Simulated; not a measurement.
## Ti₁₉O₂₀: single-point calculation (part 1 of 3)

- system: Ti₁₉O₂₀ (defect cell, 39 atoms in the cell)
- method: DFT PBE, scalar-relativistic, plane waves, PAW, spin-polarised

The structure derives from an entry of the Crystallography Open Database.

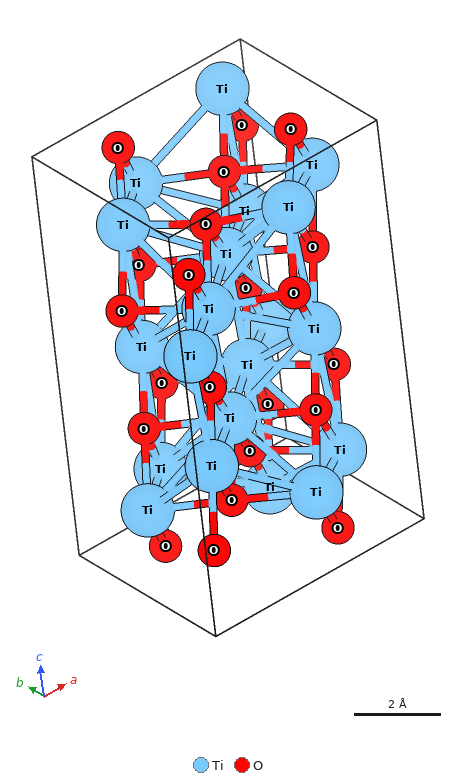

Fig. 1: The structure as given in the input (ball-and-stick view of the cell of the calculation, seen slightly off an axis). An atom can appear more than once, as a periodic image.

### The input
```yaml
crystal:
  lattice:
    - [-1.763556, 4.142, 5.58309]
    - [-1.763556, -4.142, 5.58309]
    - [7.576444, 0.0, 5.58309]
  atoms:
    - { symbol: Ti, position: [0.7503651271, 0.7491466155, 0.0001533033] }
    - { symbol: Ti, position: [0.2501930265, 0.7492812364, 0.5001639491] }
    - { symbol: Ti, position: [0.750176516, 0.2493944477, 0.5001784645] }
    - { symbol: Ti, position: [0.9165527843, 0.9161578699, 0.3317409765] }
    - { symbol: Ti, position: [0.4185623883, 0.4173564216, 0.3383407983] }
    - { symbol: Ti, position: [0.9180028877, 0.4059211397, 0.8296215266] }
    - { symbol: Ti, position: [0.4069945803, 0.9178589491, 0.8295996207] }
    - { symbol: Ti, position: [0.0818927612, 0.08136458, 0.6620681042] }
    - { symbol: Ti, position: [0.583689354, 0.5825642505, 0.6686416923] }
    - { symbol: Ti, position: [0.093299979, 0.5810056222, 0.1706913547] }
    - { symbol: Ti, position: [0.5825418877, 0.0926891848, 0.1706365055] }
    - { symbol: Ti, position: [0.1688969851, 0.1680653607, 0.3434128948] }
    - { symbol: Ti, position: [0.6665843989, 0.6659178158, 0.3481767608] }
    - { symbol: Ti, position: [0.1778674988, 0.6564398847, 0.8466862048] }
    - { symbol: Ti, position: [0.6579722651, 0.1773430892, 0.8461320849] }
    - { symbol: Ti, position: [0.8336568546, 0.8326143764, 0.6523602771] }
    - { symbol: Ti, position: [0.3314629278, 0.3307250746, 0.6568884138] }
    - { symbol: Ti, position: [0.842370806, 0.3215914759, 0.1541990513] }
    - { symbol: Ti, position: [0.3225687911, 0.8423992619, 0.1535089449] }
    - { symbol: O, position: [0.0907192464, 0.0899238397, 0.1706994552], spin: 0.2 }
    - { symbol: O, position: [0.5883171126, 0.5878327174, 0.1728838216] }
    - { symbol: O, position: [0.0860201702, 0.5846237214, 0.6722044826] }
    - { symbol: O, position: [0.585355596, 0.0850547419, 0.6721446519] }
    - { symbol: O, position: [0.9120369757, 0.9108823505, 0.8274197722] }
    - { symbol: O, position: [0.4095316458, 0.4088290429, 0.8297733262], spin: 0.2 }
    - { symbol: O, position: [0.9150795963, 0.4136611316, 0.328242823] }
    - { symbol: O, position: [0.4143936936, 0.9142303223, 0.3280384631] }
    - { symbol: O, position: [0.3347598451, 0.3338253906, 0.1750261392], spin: 0.2 }
    - { symbol: O, position: [0.8313021639, 0.8304562514, 0.1676298429] }
    - { symbol: O, position: [0.3297897576, 0.8315310544, 0.6647332726] }
    - { symbol: O, position: [0.8330203399, 0.3295104759, 0.6639114237] }
    - { symbol: O, position: [0.6689085671, 0.6680896056, 0.8328735143] }
    - { symbol: O, position: [0.1656902881, 0.1649193141, 0.8253642998], spin: 0.2 }
    - { symbol: O, position: [0.6673895236, 0.1692119031, 0.3364044216] }
    - { symbol: O, position: [0.1707260045, 0.6673231013, 0.3354104852] }
    - { symbol: O, position: [0.750120984, 0.74939232, 0.5001917138] }
    - { symbol: O, position: [0.2501793035, 0.2494156225, 0.5001257404] }
    - { symbol: O, position: [0.7502259938, 0.2493652809, 0.0002271622] }
    - { symbol: O, position: [0.2501533809, 0.7493914974, 0.0001644622] }
magnetization:
  spin_polarized: true
basis:
  ecutwfc: 420
  fft_grid_basis: typed
kpoints:
  mp_grid: { grid: [2, 2, 2] }
hamiltonian:
  xc: pbe
  pseudopotentials: { kind: paw }
scf:
  occupations: { method: gaussian, width: 0.05 }
output:
  forces: true
  stress: false
  eigenvalues: true
  bader: true
  write_density: true
  volumetric_format: npy
  populations: true
```

Run as:
```bash
dft run input.yaml --threads 4 --pin off --max-ram 10240MiB --backend cpu --events-out ev --progress --plain --runs-dir out
```

### Log
```
Engine: dft, aarch64-unknown-linux-gnu
Pseudopotentials: kind: paw
Pseudopotential: Ti, paw, valence charge 12, recommended cutoff 420 eV (normal), Ti.paw
Pseudopotential: O, paw, valence charge 6, recommended cutoff 420 eV (normal), O.paw
Functional definition: PBE
  parameter kappa = 0.804
  parameter beta = 0.06672455060314922
  exchange = pbe_x(kappa = kappa, mu = beta*pi^2/3)
  correlation = pbe_c(beta = beta)
Crystal: 39 atoms, lattice volume = 431.978 Å³
Basis set: ecut = 420 eV, 8403 PW (Γ), exchange–correlation on 96×96×128 points (8 copies of the dense FFT grid, shifted against one another)
Bands: 214, of which v1, the nominal top of the filled ones, is band 174 counted from 1 (173 counted from 0)
Symmetry: 1 space group operations
Space group: P1 (ITA 1), of the structure as read, at distance tolerance 7.6e-5 Å
Magnetic group: BNS 1.1 (UNI 1), of the structure as read, at distance tolerance 7.6e-5 Å
k-points: 8
Non-local potential: Ti, projectors of the file, l = 0: 3, l = 1: 2, l = 2: 3, l = 3: 1
Non-local potential: O, projectors of the file, l = 0: 2, l = 1: 2, l = 2: 1
PAW form: soft (Blöchl's): semilocal exchange-correlation on the pseudo side does not see the compensation charge
PAW one-centre angular grid: Ti, 590 points (default); XC on 64 Gauss nodes
PAW one-centre angular grid: O, 110 points (default); XC on 64 Gauss nodes
Initial density: superposition of atomic densities (chi_scale 0.1, normalization cell, long waves kept (reshape's long-wave potential 0.32 eV rms))
Starting moments: Σ|m| = 0.8 μB on 4 of 39 sites
Initial wavefunctions: pseudopotential atomic-orbital guess
Functional: x = pbe(κ = 0.804, μ = 0.2195149727645171), c = pbe(β = 0.06672455060314922)
SCF iter   1: F=—  HF=-58912.577186 eV  |F-HF|=—  |Δ(HF+E_count)|=         —  Δρ=7.44e-2 (↑7.44e-2 ↓7.14e-2)  dr2=2.26e2  dr2_m=8.29e-2  M=0.057 μB ∫|m|=0.240 μB  β_m=0.30  ethr=3.10e-3  ⟨swp⟩=6.5  Hψ=13578  notcnv=0
Mixer restart at iter 1: flushing history
preconditioner: auto → Kerker (q_TF=auto, 2.632 Å⁻¹)  [metal: Δε(μ)=0.003 eV  Ē_g=8.287 eV  σ=0.050 eV  W_gap=0.04  n_scr=130 (ndim 8)  ℏωp=25.0 eV  f_vac=0.001  D(μ)=28.83/eV (n_scr^D=306)]
spin=Collinear: Kerker preconditioning applied to the charge; magnetization (m = ρ↑ − ρ↓) channel mixes plain (no charge-response kernel on spin).
SCF iter   2: F=—  HF=-58895.065759 eV  |F-HF|=—  |Δ(HF+E_count)|=    1.75e1  Δρ=3.20e-2 (↑3.20e-2 ↓3.00e-2)  dr2=3.48e1  dr2_m=5.54e-2  M=0.013 μB ∫|m|=0.146 μB  β_m=0.31  ethr=3.10e-3  ⟨swp⟩=3.1  Hψ=6744  notcnv=0  defer=491
SCF iter   3: F=—  HF=-58891.623118 eV  |F-HF|=—  |Δ(HF+E_count)|=    3.44e0  Δρ=1.79e-2 (↑1.79e-2 ↓1.78e-2)  dr2=2.03e1  dr2_m=3.06e-2  M=0.008 μB ∫|m|=0.107 μB  β_m=0.41  ethr=3.10e-3  ⟨swp⟩=2.4  Hψ=5736  notcnv=0  defer=496
SCF iter   4: F=—  HF=-58892.112045 eV  |F-HF|=—  |Δ(HF+E_count)|=   4.89e-1  Δρ=1.17e-2 (↑1.09e-2 ↓1.17e-2)  dr2=9.50e0  dr2_m=5.46e-3  M=-0.003 μB ∫|m|=0.056 μB  β_m=0.50  ethr=3.10e-3  ⟨swp⟩=2.0  Hψ=3856  notcnv=0  defer=496
SCF iter   5: F=—  HF=-58891.795563 eV  |F-HF|=—  |Δ(HF+E_count)|=   3.16e-1  Δρ=8.88e-3 (↑8.88e-3 ↓8.86e-3)  dr2=2.62e0  dr2_m=3.53e-4  M=-0.009 μB ∫|m|=0.021 μB  β_m=0.47  ethr=2.73e-3  ⟨swp⟩=2.2  Hψ=4922  notcnv=0  defer=516
SCF iter   6: F=—  HF=-58891.321212 eV  |F-HF|=—  |Δ(HF+E_count)|=   4.74e-1  Δρ=5.01e-3 (↑4.93e-3 ↓5.01e-3)  dr2=7.59e-1  dr2_m=7.94e-4  M=-0.008 μB ∫|m|=0.020 μB  β_m=0.56  ethr=7.54e-4  ⟨swp⟩=2.8  Hψ=4795  notcnv=0  defer=513
SCF iter   7: F=—  HF=-58891.433981 eV  |F-HF|=—  |Δ(HF+E_count)|=   1.13e-1  Δρ=4.29e-3 (↑4.24e-3 ↓4.29e-3)  dr2=5.73e-1  dr2_m=3.95e-4  M=-0.005 μB ∫|m|=0.014 μB  β_m=0.54  ethr=2.18e-4  ⟨swp⟩=2.1  Hψ=4468  notcnv=0  defer=513
SCF iter   8: F=—  HF=-58891.493903 eV  |F-HF|=—  |Δ(HF+E_count)|=   5.99e-2  Δρ=1.92e-3 (↑1.91e-3 ↓1.92e-3)  dr2=1.13e-1  dr2_m=1.11e-4  M=-0.003 μB ∫|m|=0.011 μB  β_m=0.55  ethr=1.65e-4  ⟨swp⟩=2.0  Hψ=3965  notcnv=0  defer=513
SCF iter   9: F=—  HF=-58891.514011 eV  |F-HF|=—  |Δ(HF+E_count)|=   2.01e-2  Δρ=1.06e-3 (↑1.06e-3 ↓1.05e-3)  dr2=3.63e-2  dr2_m=1.62e-5  M=-0.001 μB ∫|m|=0.006 μB  β_m=0.71  ethr=3.24e-5  ⟨swp⟩=2.0  Hψ=4707  notcnv=0  defer=514
SCF iter  10: F=—  HF=-58891.524229 eV  |F-HF|=—  |Δ(HF+E_count)|=   1.02e-2  Δρ=1.31e-3 (↑1.31e-3 ↓1.31e-3)  dr2=5.46e-2  dr2_m=4.84e-7  M=-0.001 μB ∫|m|=0.002 μB  β_m=0.58  ethr=1.04e-5  ⟨swp⟩=2.0  Hψ=5042  notcnv=0  defer=513
SCF iter  11: F=—  HF=-58891.522683 eV  |F-HF|=—  |Δ(HF+E_count)|=   1.55e-3  Δρ=3.52e-4 (↑3.52e-4 ↓3.51e-4)  dr2=3.87e-3  dr2_m=1.00e-6  M=-0.000 μB ∫|m|=0.001 μB  β_m=0.57  ethr=1.04e-5  ⟨swp⟩=2.0  Hψ=4519  notcnv=0  defer=514
SCF iter  12: F=—  HF=-58891.523036 eV  |F-HF|=—  |Δ(HF+E_count)|=   3.53e-4  Δρ=2.75e-4 (↑2.65e-4 ↓2.75e-4)  dr2=2.33e-3  dr2_m=2.19e-6  M=-0.000 μB ∫|m|=0.001 μB  β_m=0.53  ethr=1.11e-6  ⟨swp⟩=2.0  Hψ=4622  notcnv=0  defer=514
SCF iter  13: F=—  HF=-58891.523618 eV  |F-HF|=—  |Δ(HF+E_count)|=   5.83e-4  Δρ=1.39e-4 (↑1.33e-4 ↓1.39e-4)  dr2=4.38e-4  dr2_m=9.28e-7  M=-0.000 μB ∫|m|=0.001 μB  β_m=0.65  ethr=6.71e-7  ⟨swp⟩=2.0  Hψ=3900  notcnv=0  defer=514
SCF iter  14: F=—  HF=-58891.523877 eV  |F-HF|=—  |Δ(HF+E_count)|=   2.59e-4  Δρ=1.41e-4 (↑1.41e-4 ↓1.40e-4)  dr2=7.31e-4  dr2_m=1.55e-7  M=-0.000 μB ∫|m|=0.001 μB  β_m=0.54  ethr=1.26e-7  ⟨swp⟩=2.0  Hψ=4575  notcnv=0  defer=514
SCF iter  15: F=—  HF=-58891.523836 eV  |F-HF|=—  |Δ(HF+E_count)|=   4.10e-5  Δρ=5.15e-5 (↑5.15e-5 ↓5.06e-5)  dr2=9.67e-5  dr2_m=7.48e-9  M=-0.000 μB ∫|m|=0.000 μB  β_m=0.52  ethr=1.26e-7  ⟨swp⟩=2.0  Hψ=3900  notcnv=0  defer=514
SCF iter  16: F=—  HF=-58891.523845 eV  |F-HF|=—  |Δ(HF+E_count)|=   8.55e-6  Δρ=2.93e-5 (↑2.93e-5 ↓2.92e-5)  dr2=4.31e-5  dr2_m=7.86e-9  M=-0.000 μB ∫|m|=0.000 μB  β_m=0.74  ethr=2.78e-8  ⟨swp⟩=2.0  Hψ=4060  notcnv=0  defer=514
SCF iter  17: F=—  HF=-58891.523864 eV  |F-HF|=—  |Δ(HF+E_count)|=   1.90e-5  Δρ=3.41e-5 (↑3.40e-5 ↓3.41e-5)  dr2=4.84e-5  dr2_m=1.04e-9  M=-0.000 μB ∫|m|=0.000 μB  β_m=0.68  ethr=1.24e-8  ⟨swp⟩=2.0  Hψ=4273  notcnv=0  defer=514
SCF iter  18: F=—  HF=-58891.523865 eV  |F-HF|=—  |Δ(HF+E_count)|=   1.44e-6  Δρ=1.86e-5 (↑1.85e-5 ↓1.86e-5)  dr2=2.11e-5  dr2_m=1.40e-9  M=-0.000 μB ∫|m|=0.000 μB  β_m=0.64  ethr=1.24e-8  ⟨swp⟩=2.0  Hψ=4115  notcnv=0  defer=514
SCF iter  19: F=—  HF=-58891.523865 eV  |F-HF|=—  |Δ(HF+E_count)|=   7.48e-7  Δρ=1.24e-5 (↑1.24e-5 ↓1.22e-5)  dr2=5.65e-6  dr2_m=4.48e-10  M=-0.000 μB ∫|m|=0.000 μB  β_m=0.64  ethr=6.06e-9  ⟨swp⟩=2.0  Hψ=4139  notcnv=0  defer=514
SCF iter  20: F=—  HF=-58891.523864 eV  |F-HF|=—  |Δ(HF+E_count)|=   3.25e-7  Δρ=1.10e-5 (↑1.10e-5 ↓1.10e-5)  dr2=4.12e-6  dr2_m=1.27e-10  M=-0.000 μB ∫|m|=0.000 μB  β_m=0.55  ethr=1.62e-9  ⟨swp⟩=2.0  Hψ=4569  notcnv=0  defer=514
SCF iter  21: F=—  HF=-58891.523865 eV  |F-HF|=—  |Δ(HF+E_count)|=   3.03e-7  Δρ=7.43e-6 (↑7.43e-6 ↓7.40e-6)  dr2=1.90e-6  dr2_m=3.99e-11  M=-0.000 μB ∫|m|=0.000 μB  β_m=0.45  ethr=1.18e-9  ⟨swp⟩=2.0  Hψ=4040  notcnv=0  defer=514
SCF iter  22: F=—  HF=-58891.523865 eV  |F-HF|=—  |Δ(HF+E_count)|=   1.99e-8  Δρ=3.18e-6 (↑3.15e-6 ↓3.18e-6)  dr2=2.66e-7  dr2_m=4.18e-11  M=-0.000 μB ∫|m|=0.000 μB  β_m=0.50  ethr=5.46e-10  ⟨swp⟩=2.0  Hψ=3716  notcnv=0  defer=514
SCF iter  23: F=—  HF=-58891.523865 eV  |F-HF|=—  |Δ(HF+E_count)|=   1.14e-7  Δρ=2.28e-6 (↑2.27e-6 ↓2.28e-6)  dr2=1.10e-7  dr2_m=1.95e-11  M=-0.000 μB ∫|m|=0.000 μB  β_m=0.57  ethr=7.66e-11  ⟨swp⟩=2.0  Hψ=4499  notcnv=0  defer=514
SCF iter  24: F=-58891.523865 eV  HF=-58891.523865 eV  |F-HF|=5.56e-8  |Δ(HF+E_count)|=   3.58e-8  Δρ=1.63e-6 (↑1.63e-6 ↓1.63e-6)  dr2=7.62e-8  dr2_m=4.94e-12  M=-0.000 μB ∫|m|=0.000 μB  ethr=2.87e-11  ⟨swp⟩=13.2  Hψ=15550  notcnv=0
SCF 1 converged in 24 iterations: F = -58891.523865 eV  dr2 = 7.62e-8
  greatest PAW one-centre occupation: 0.999 electrons in one spin orbital (limit 2), on the Ti atom at site 11 (counted from 0), in its partial waves of l = 0
```

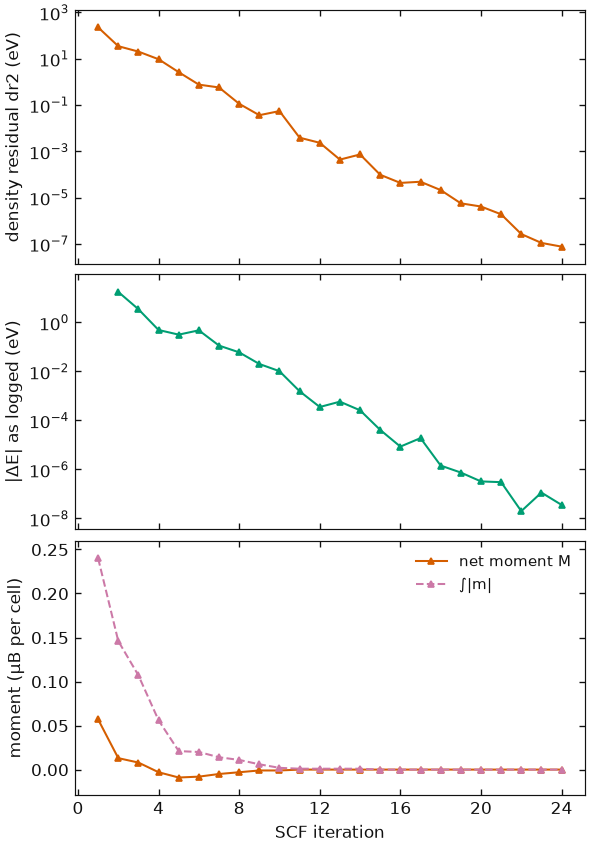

Fig. 2: Convergence of the self-consistent field: density residual dr2, size of the energy change and magnetic moment against the SCF iteration. The residual falls almost steadily, with no more than small rises. The net moment stays at 0.0 μB per cell, and ∫|m| falls to zero.

```
WARN: the starting moments were not kept: the SCF closed with an absolute magnetisation of 7.1e-6 μB, where they sum to 0.8 μB in size (4 sites). That is at most 0.1 of that sum. Measured as dr2_m measures the in/out step, that magnetisation stands 1.5e-12 eV from none, at or under the dr2_threshold of 1.0e-7 eV: it is no larger than a step whose dr2_m would equal this threshold. The system may hold no moment; this SCF shows only that its start led to no more than that. To try another start: raise the starting moments (crystal.atoms[].spin, magnetization.per_species, magnetization.initial_magnetization, or on a non-collinear deck that types none of these the spinor_matrix: blocks that start its atoms; where the total moment is fixed, keep their sum and leave initial_magnetization as it is; typed ones take the place of any that the run laid by itself, positive ones on a crystal's lanthanoids without a Hubbard term where scf.initial_density.shell_occupations: [] is typed) or, if the notice of its spin-set hold's release reads "site moments contracting" or "site moments show no strong build", lengthen the hold (scf.mixing.spin_hold: { on: { confirm: 4 } }). Each may lead to a state that holds a moment. A second SCF, from the converged charge density, with the starting moments and any scf.initial_density.shell_occupations laid on it anew, would have followed, and was not run: the deck does not ask for one (magnetization.retry_lost_moments is false, the default). To let it run, set magnetization.retry_lost_moments: true and run the deck again, where that key's refused combinations let it; where memory then withholds it, that run's warning says so.
SCF converged after 24 iterations
Magnetization: -0.0000 μB (174.0000 up, 174.0000 down)
Absolute magnetization: 0.0000 μB (∫|ρ↑−ρ↓|, with the PAW one-centre terms)
Spin contamination: 0.0000 ħ² per cell (⟨S²⟩ above its minimum at these occupations)
Per-site moments (μB) at R_I (Å): [(2.8308284112927713e-7, 0.8491614832206695), (5.534470233696922e-8, 0.8498810888768149), (6.272445271579852e-8, 0.8489273722237686), (-3.571423568223324e-7, 0.8573686781916899), (1.2449820198276592e-7, 0.8491435023324406), (-4.8137444798891645e-9, 0.8351785674615791), (-5.392873767234302e-8, 0.8345968944801534), (1.3685431130450917e-7, 0.8492202566780725), (-3.2258662746935655e-7, 0.8574716285005746), (1.303816386091265e-7, 0.8350721435829388), (-9.075498571192545e-8, 0.8355756665219007), (-1.9630158588449834e-7, 0.8239454793672752), (1.5316316707348443e-7, 0.81538324081954), (-2.597874294160257e-7, 0.8180635302463564), (-2.8774691520676196e-7, 0.8184783637827169), (1.4255767593198647e-7, 0.815465169843132), (-1.709701184641303e-7, 0.824049872185661), (-8.129560572148829e-8, 0.8181971424622102), (-4.928365591892089e-7, 0.8179225098961526), (1.7122904417012768e-7, 0.8236246501676034), (-5.261651175837243e-9, 0.8491614832206695), (-4.0534153116132105e-9, 0.8559341583692645), (-9.941684161483358e-9, 0.8562677819528125), (-6.923390780868218e-9, 0.8492396215766098), (1.7094701958930535e-7, 0.8234008860072122), (-5.521268527894438e-9, 0.8559869157588235), (-5.081815565756675e-9, 0.8559221017672225), (1.6523265674752005e-7, 0.8350721435829388), (7.940034588304094e-9, 0.8607926813690042), (-2.1971650122553002e-8, 0.8499535922092416), (-2.2431080153357856e-8, 0.8489273722237686), (9.649184506354304e-9, 0.8605545726008059), (1.694420663387375e-7, 0.8345968944801534), (-1.7464891476965566e-8, 0.8490860696359137), (-2.0845971902200634e-8, 0.8498810888768149), (-1.5778164021505938e-8, 0.81538324081954), (1.4443256338835382e-8, 0.8239454793672752), (2.1506446727253906e-8, 0.8181971424622102), (2.6131808606793086e-8, 0.8179225098961526)]
Free energy (F): -58891.523865 eV
Harris-Foulkes:  -58891.523865 eV  (|F-HF|=5.56e-8)
Internal energy: -58891.503950 eV  (E = F + TS)
E sigma→0 (E₀):  -58891.513907 eV
Entropy (-TS):   -0.019915 eV (-0.511 meV/atom)
Fermi energy:    13.962862 eV
--- Per-component energies (eV) ---
  E_band       = -2821.945454
  E_kinetic    = 8721.773371
  E_local      = -22344.176070  (includes V_loc(G=0)·N_el)
  E_nonlocal   = 1099.601101
  E_hartree    = 8941.383202
  E_xc         = -3347.357049
  E_vxc        = -4228.426216  (∫ρ·V_xc dr)
  E_paw        = -23063.192517  (= ΣΔE_a)
  E_vpaw       = -3953.540986  (= ΣTr[D̂ρ^β])
  E_aug_tail   = 0.051011  (compensation charges beyond the density's cutoff)
  E_ewald      = -28899.586997
  E_smearing   = -0.019915  (= −TS)
  E_closure    = 0.000000  (closes the sum)
  Σ components = -58891.523865   (vs F -58891.523865, Δ=0.00e0)
```

Cost: the run behind this (39 atoms in its input) took 5.1 min (wall time) on 4 threads of Arm Neoverse N1, with a peak memory of 2.6 GiB. The host was shared, so the time is rough. The program was a development build.
